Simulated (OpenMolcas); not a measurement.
V³⁺: multiconfigurational calculation

System: V³⁺, among 5 point charges of −2.6 e at 1.75 Å, trigonal bipyramid (D3h), axial distortion 0.86, whose field is part of the energies.
Method: state-averaged CASSCF, active space 2 electrons in the shell 3d, basis ANO-RCC-VDZP, DKH2 scalar Hamiltonian, spin-orbit coupling by RASSI with atomic mean-field integrals (OpenMolcas).

Key numbers:

- outcome: converged
- energy of the lowest spin-free term: −959.01817 hartree
- energy of the lowest spin-orbit level: −959.01950 hartree
- largest spread among components of a term: 0.0 cm⁻¹
- hardware: 1 CPU thread, shared host
- wall time: 3.9 s

Notes:

Without dynamic correlation the splittings between terms come out too large, often by 20 to 50 %. Caveats: point charges lack covalency, field too small at true ligand charges.

The input:
```
&GATEWAY
Coord
1

V 0.0 0.0 0.0
Basis=ANO-RCC-VDZP
Group=NoSym
NoMove
AngMom=0.0 0.0 0.0
AMFI
XField
5 Angstrom 0
1.750000 0.000000 0.000000 -2.600000
-0.875000 1.515544 0.000000 -2.600000
-0.875000 -1.515544 0.000000 -2.600000
0.000000 0.000000 1.505000 -2.600000
0.000000 0.000000 -1.505000 -2.600000
&SEWARD
&RASSCF
FileOrb=start.orb
Symmetry=1
Spin=3
nActEl=2 0 0
Inactive=9
Ras2=5
CIRoot=10 10 1
SDav=10
CIMx=300
Iter=120 100
PrWF=0.3
OrbListing=Nothing
MaxOrb=0
SupSym
1
10 10 11 12 13 14 23 24 25 26 27
>>> COPY $Project.JobIph JOB001
&RASSCF
FileOrb=start.orb
Symmetry=1
Spin=1
nActEl=2 0 0
Inactive=9
Ras2=5
CIRoot=15 15 1
SDav=15
CIMx=300
Iter=120 100
PrWF=0.3
OrbListing=Nothing
MaxOrb=0
SupSym
1
10 10 11 12 13 14 23 24 25 26 27
>>> COPY $Project.JobIph JOB002
&RASSI
NrOfJobIphs=2 10 15
1 2 3 4 5 6 7 8 9 10
1 2 3 4 5 6 7 8 9 10 11 12 13 14 15
IphNames
JOB001
JOB002
EJob
SpinOrbit
DIPRint=1.0
SOCoupling=1000.0
Subsets=2
Property=9
'ANGMOM' 1 'ANGMOM' 2 'ANGMOM' 3 'MLTPL  1' 1 'MLTPL  1' 2 'MLTPL  1' 3
'AMFI' 1 'AMFI' 2 'AMFI' 3
SOProperty=3
'ANGMOM' 1 'ANGMOM' 2 'ANGMOM' 3
```

The file start.orb holds starting orbitals from an earlier step. A driver script formed the levels outside the program, from RASSI's spin-orbit matrix and the active-space energies, averaged over the components of each term or state.

Output (extracts):
```
--- SEWARD ---
Basis set label: V.ANO-RCC...5S4P2D1F.

      Electronic valence basis set:
      ------------------
      Associated Effective Charge  23.000000 au
      Associated Actual Charge     23.000000 au
      Nuclear Model: Point charge

      Shell  nPrim  nBasis  Cartesian Spherical Contaminant
         s      21       5        X
         p      15       4        X
         d      10       2                 X
         f       6       1                 X
                  Relativistic Douglas-Kroll-Hess integrals:
                    - DKH order of Hamiltonian: 2
                    - DKH order of Properties : 0
                  Atomic mean-field integrals
--- RASSCF ---
Wave function specifications:
      -----------------------------

      Number of closed shell electrons          18
      Number of electrons in active shells       2
      Max number of holes in RAS1 space          0
      Max nr of electrons in RAS3 space          0
      Number of inactive orbitals                9
      Number of active orbitals                  5
      Number of secondary orbitals              20
      Spin quantum number                      1.0
      State symmetry                             1
Orbital specifications:
      -----------------------

      Symmetry species                           1
                                                 a
      Frozen orbitals                            0
      Inactive orbitals                          9
      Active orbitals                            5
      RAS1 orbitals                              0
      RAS2 orbitals                              5
      RAS3 orbitals                              0
      Secondary orbitals                        20
      Deleted orbitals                           0
      Number of basis functions                 34
      Number of CSFs                            10
      Number of root(s) required                10
      Iter CI   SX   CI       RASSCF       Energy    max ROT     max BLB   max BLB  Level Ln srch  Step   QN
          iter iter root      energy       change     param      element    value   shift minimum  type update
 Nr of preliminary CI iterations:   1
        1   1    8    0  -958.82496771    0.00E+00  -3.05E-01*   9  22 1 -4.11E-01*  0.18   0.00    SX    NO
        2   1    7    0  -958.94154520   -1.17E-01*  7.14E-02    7  20 1  1.12E-01*  0.33   0.00    SX    NO
        3   1    7    0  -958.94841384   -6.87E-03* -2.02E-02    9  22 1 -2.56E-02*  0.26   0.00    SX    NO
        4   1    7    0  -958.94889777   -4.84E-04* -6.50E-03    7  20 1  9.62E-03*  0.28   0.00    SX    NO
        5   1    6    0  -958.94894815   -5.04E-05*  1.59E-03    9  22 1 -2.84E-03*  0.27   0.76    QN   YES
        6   1    5    0  -958.94895406   -5.91E-06* -6.55E-05    9  19 1  2.04E-04*  0.27   1.02    QN   YES
        7   1    4    0  -958.94895408   -1.96E-08*  1.46E-05    9  19 1  4.82E-05   0.27   1.27    QN   YES
        8   1    3    0  -958.94895408   -1.10E-09   1.33E-06    9  19 1  1.36E-06   0.27   1.01    QN   YES
      Convergence after  8 iterations
        9   1    3    0  -958.94895408   -5.68E-13   1.33E-06    9  19 1  2.47E-07   0.27   1.01    QN   YES
      Natural orbitals and occupation numbers for root  1
      sym 1:   0.499999   0.499999  -0.000000   0.500001   0.500001
      Natural orbitals and occupation numbers for root  2
      sym 1:   0.500001   0.499999   0.000000   0.499999   0.500001
      Natural orbitals and occupation numbers for root  3
      sym 1:   0.628608   0.628608  -0.000000   0.371392   0.371392
::    RASSCF root number  1 Total energy:   -959.01817218
::    RASSCF root number  2 Total energy:   -959.01817218
::    RASSCF root number  3 Total energy:   -959.01105109
::    RASSCF root number  4 Total energy:   -958.99863993
::    RASSCF root number  5 Total energy:   -958.99863993
::    RASSCF root number  6 Total energy:   -958.95558317
::    RASSCF root number  7 Total energy:   -958.91023041
::    RASSCF root number  8 Total energy:   -958.91023037
::    RASSCF root number  9 Total energy:   -958.83441079
::    RASSCF root number 10 Total energy:   -958.83441079
--- RASSCF ---
Wave function specifications:
      -----------------------------

      Number of closed shell electrons          18
      Number of electrons in active shells       2
      Max number of holes in RAS1 space          0
      Max nr of electrons in RAS3 space          0
      Number of inactive orbitals                9
      Number of active orbitals                  5
      Number of secondary orbitals              20
      Spin quantum number                      0.0
      State symmetry                             1
Orbital specifications:
      -----------------------

      Symmetry species                           1
                                                 a
      Frozen orbitals                            0
      Inactive orbitals                          9
      Active orbitals                            5
      RAS1 orbitals                              0
      RAS2 orbitals                              5
      RAS3 orbitals                              0
      Secondary orbitals                        20
      Deleted orbitals                           0
      Number of basis functions                 34
      Number of CSFs                            15
      Number of root(s) required                15
      Iter CI   SX   CI       RASSCF       Energy    max ROT     max BLB   max BLB  Level Ln srch  Step   QN
          iter iter root      energy       change     param      element    value   shift minimum  type update
 Nr of preliminary CI iterations:   1
        1   1    4    0  -958.88072377    0.00E+00  -3.11E-02   10  23 1 -7.16E-03*  0.25   0.00    SX    NO
        2   1    7    0  -958.88167227   -9.49E-04* -5.42E-03    7  20 1 -1.48E-02*  0.22   0.00    SX    NO
        3   1    6    0  -958.88176751   -9.52E-05*  4.11E-03    9  22 1  2.54E-03*  0.23   0.00    SX    NO
        4   1    6    0  -958.88178041   -1.29E-05*  1.21E-03    8  21 1 -1.94E-03*  0.22   0.00    SX    NO
        5   1    6    0  -958.88178241   -1.99E-06* -4.34E-04    9  22 1  5.92E-04*  0.22   0.72    QN   YES
        6   1    4    0  -958.88178281   -4.02E-07*  3.22E-05    7  20 1 -2.85E-05   0.22   1.02    QN   YES
        7   1    3    0  -958.88178281   -1.99E-09   7.29E-06    7  20 1 -9.04E-06   0.22   1.27    QN   YES
      Convergence after  7 iterations
        8   1    3    0  -958.88178281   -1.02E-10   7.29E-06    7  17 1  2.42E-07   0.22   1.27    QN   YES
      Natural orbitals and occupation numbers for root  1
      sym 1:   0.761423   0.228767   0.019591   0.228767   0.761452
      Natural orbitals and occupation numbers for root  2
      sym 1:   0.497678   0.502322  -0.000000   0.497678   0.502322
      Natural orbitals and occupation numbers for root  3
      sym 1:   0.497678   0.497678   0.000000   0.502322   0.502322
::    RASSCF root number  1 Total energy:   -958.96150433
::    RASSCF root number  2 Total energy:   -958.95890701
::    RASSCF root number  3 Total energy:   -958.95890701
::    RASSCF root number  4 Total energy:   -958.95717049
::    RASSCF root number  5 Total energy:   -958.95717049
::    RASSCF root number  6 Total energy:   -958.93234928
::    RASSCF root number  7 Total energy:   -958.93234928
::    RASSCF root number  8 Total energy:   -958.92091302
::    RASSCF root number  9 Total energy:   -958.92091302
::    RASSCF root number 10 Total energy:   -958.84219981
::    RASSCF root number 11 Total energy:   -958.83176530
::    RASSCF root number 12 Total energy:   -958.83176525
::    RASSCF root number 13 Total energy:   -958.79809309
::    RASSCF root number 14 Total energy:   -958.79809309
::    RASSCF root number 15 Total energy:   -958.62464168
--- RASSI ---
SPIN-FREE ENERGIES:
  (Shifted by EMIN (a.u.) =       -959.0181721777)

 SF State       Relative EMIN(au)   Rel lowest level(eV)    D:o, cm**(-1)      L_eff

     1             0.0000000000        0.0000000000              0.0000         3.0
     2             0.0000000000        0.0000000000              0.0000         3.0
     3             0.0071210892        0.1937747079           1562.8984         2.7
     4             0.0195322438        0.5314994299           4286.8320         2.6
     5             0.0195322481        0.5314995466           4286.8329         2.6
    11             0.0566678441        1.5420105946          12437.1542         2.4
    12             0.0592651633        1.6126872504          13007.1999         2.2
    13             0.0592651648        1.6126872913          13007.2002         2.2
    14             0.0610016923        1.6599406112          13388.3239         4.0
    15             0.0610016923        1.6599406112          13388.3239         4.0
     6             0.0625890094        1.7031337092          13736.6998         1.5
    16             0.0858228932        2.3353598951          18835.9478         4.0
    17             0.0858228932        2.3353598951          18835.9478         4.0
    18             0.0972591608        2.6465565903          21345.9185         2.9
    19             0.0972591620        2.6465566237          21345.9187         2.9
     7             0.1079417634        2.9372450166          23690.4787         2.9
     8             0.1079418027        2.9372460862          23690.4874         2.9
    20             0.1759723660        4.7884520211          38621.4702         2.5
     9             0.1837613855        5.0004020372          40330.9623         1.5
    10             0.1837613926        5.0004022324          40330.9639         1.5
    21             0.1864068825        5.0723896787          40911.5818         3.3
    22             0.1864069261        5.0723908662          40911.5914         3.3
    23             0.2200790855        5.9886570014          48301.7762         3.7
    24             0.2200790883        5.9886570754          48301.7768         3.7
    25             0.3935305012       10.7085104665          86369.9617         2.3
     Dipole printing threshold changed to   1.00000000E+00

++ Dipole transition strengths (spin-free states):
   -----------------------------------------------
     for osc. strength at least  1.00000000E+00

  ( Max oscillator strength is only    2.5732069405285952E-048 )
--
Eigenvalues of complex Hamiltonian:
   -----------------------------------
  (Shifted by EMIN (a.u.) =       -959.0181721777)

 SO State       Relative EMIN(au)   Rel lowest level(eV)    D:o, cm**(-1)     J-value

     1            -0.0013292959        0.0000000005              0.0000         1.5
     2            -0.0013292959        0.0000000000              0.0000         1.5
     3            -0.0000089788        0.0359276606            289.7761         1.7
     4            -0.0000089788        0.0359276606            289.7761         1.7
     5             0.0012993008        0.0715277608            576.9103         1.5
     6             0.0012993008        0.0715277608            576.9103         1.5
     7             0.0069281384        0.2246962350           1812.2974         2.8
     8             0.0070486646        0.2279759197           1838.7498         2.7
     9             0.0070486646        0.2279759208           1838.7498         2.7
    10             0.0190431180        0.5543616242           4471.2280         2.6
    11             0.0191786449        0.5580494997           4500.9728         2.8
    12             0.0195513949        0.5681925432           4582.7819         2.9
    13             0.0195513991        0.5681926585           4582.7829         2.9
    14             0.0200082130        0.5806231963           4683.0419         2.6
    15             0.0200082130        0.5806231968           4683.0419         2.6
    16             0.0566444119        1.5775449567          12723.7582         2.4
    17             0.0590770979        1.6437417136          13257.6710         2.0
    18             0.0590770994        1.6437417540          13257.6713         2.0
    19             0.0610135052        1.6964340401          13682.6633         1.6
    20             0.0610135052        1.6964340401          13682.6633         1.6
    21             0.0626436040        1.7407912888          14040.4286         1.9
    22             0.0627978269        1.7449879075          14074.2766         1.7
    23             0.0627978269        1.7449879076          14074.2766         1.7
    24             0.0857970850        2.3708296029          19122.0303         2.8
    25             0.0857970850        2.3708296029          19122.0303         2.8
    26             0.0972493048        2.6824603789          21635.5020         2.2
    27             0.0972493060        2.6824604120          21635.5023         2.2
    28             0.1070594775        2.9494087779          23788.5861         2.5
    29             0.1070594775        2.9494087779          23788.5861         2.5
    30             0.1079482101        2.9735924248          23983.6404         2.7
    31             0.1079482494        2.9735934939          23983.6490         2.7
    32             0.1088785419        2.9989080429          24187.8246         2.5
    33             0.1088785419        2.9989080429          24187.8246         2.5
    34             0.1759056046        4.8228073343          38898.5645         2.5
    35             0.1833485451        5.0253400647          40532.1011         1.5
    36             0.1834255529        5.0274355523          40549.0023         1.6
    37             0.1837642425        5.0366517670          40623.3361         1.8
    38             0.1837642497        5.0366519622          40623.3377         1.8
    39             0.1840688069        5.0449393845          40690.1803         1.6
    40             0.1840688090        5.0449394424          40690.1807         1.6
    41             0.1865470612        5.1123761201          41234.0942         2.6
Weights of the five most important spin-orbit-free states for each spin-orbit state.

 SO State  Total energy (au)           Spin-free states, spin, and weights
 -------------------------------------------------------------------------------------------------------
    1        -0.001329       1 1.0  0.4999    2 1.0  0.4999   18 0.0  0.0001    8 1.0  0.0001   21 0.0  0.0000
    2        -0.001329       2 1.0  0.4999    1 1.0  0.4999   19 0.0  0.0001    7 1.0  0.0001   22 0.0  0.0000
    3        -0.000009       2 1.0  0.8717    1 1.0  0.1282    7 1.0  0.0000    8 1.0  0.0000   16 0.0  0.0000
    4        -0.000009       1 1.0  0.8717    2 1.0  0.1282    7 1.0  0.0000    8 1.0  0.0000   17 0.0  0.0000
    5         0.001299       1 1.0  0.4999    2 1.0  0.4999   15 0.0  0.0001   14 0.0  0.0001    3 1.0  0.0000
    6         0.001299       2 1.0  0.4999    1 1.0  0.4999   14 0.0  0.0001   15 0.0  0.0001    3 1.0  0.0000
    7         0.006928       3 1.0  0.9869    4 1.0  0.0061    5 1.0  0.0061   11 0.0  0.0009    9 1.0  0.0000
    8         0.007049       3 1.0  0.9944    4 1.0  0.0056   23 0.0  0.0000   10 1.0  0.0000    5 1.0  0.0000
    9         0.007049       3 1.0  0.9944    5 1.0  0.0056   24 0.0  0.0000    9 1.0  0.0000    4 1.0  0.0000
   10         0.019043       4 1.0  0.5000    5 1.0  0.5000    9 1.0  0.0000   10 1.0  0.0000    2 1.0  0.0000
   11         0.019179       4 1.0  0.4938    5 1.0  0.4938    3 1.0  0.0122   11 0.0  0.0001    6 1.0  0.0001
   12         0.019551       4 1.0  0.9932    3 1.0  0.0056   13 0.0  0.0010    8 1.0  0.0001    7 1.0  0.0001
```

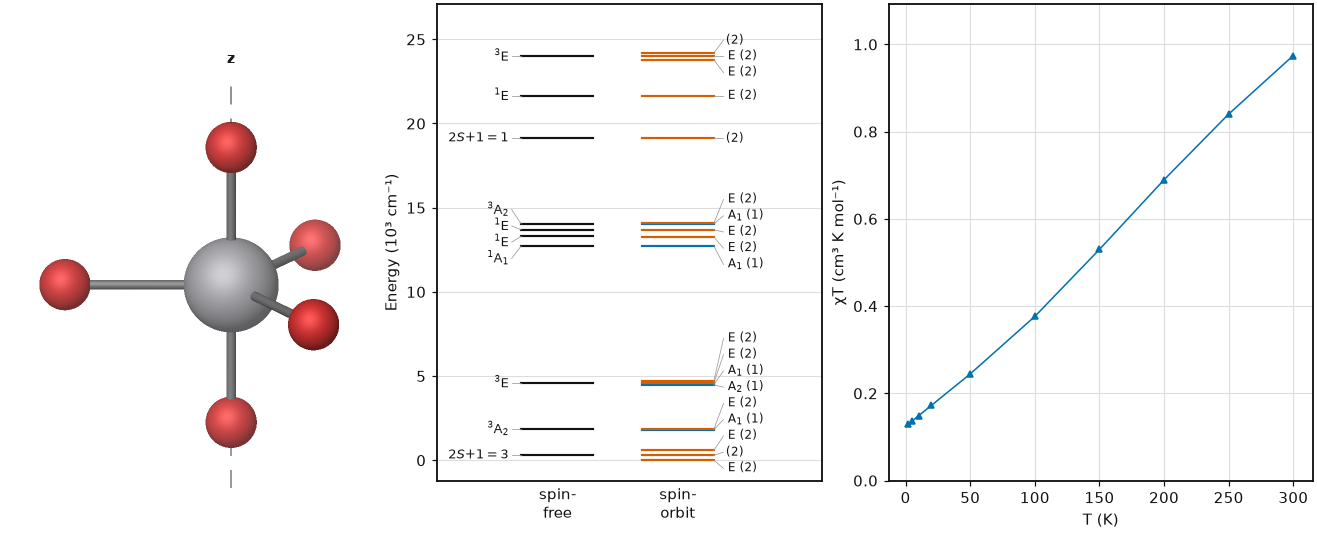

Fig. 1: V³⁺ (3d²) among 5 point charges of −2.6 e at 1.75 Å, arranged as: trigonal bipyramid (D3h), axial distortion 0.86, with its levels and susceptibility. Labels give the representation in O, Td, D4 or D3 as the site allows (double group for half-integer spin) where it could be assigned and, in brackets, the degeneracy; spin-free states, where drawn, share the zero of the spin-orbit levels. Powder susceptibility by Van Vleck's formula. The ground level is E, doubly degenerate, 100 % from states of spin multiplicity 3. Its principal g values are 0.00, 0.00 and 2.00, easy-axis. The next level lies at 290 cm⁻¹. χT is 0.129 cm³ K mol⁻¹ at 2 K and 0.974 at 300 K, an effective moment of 2.79 μB.
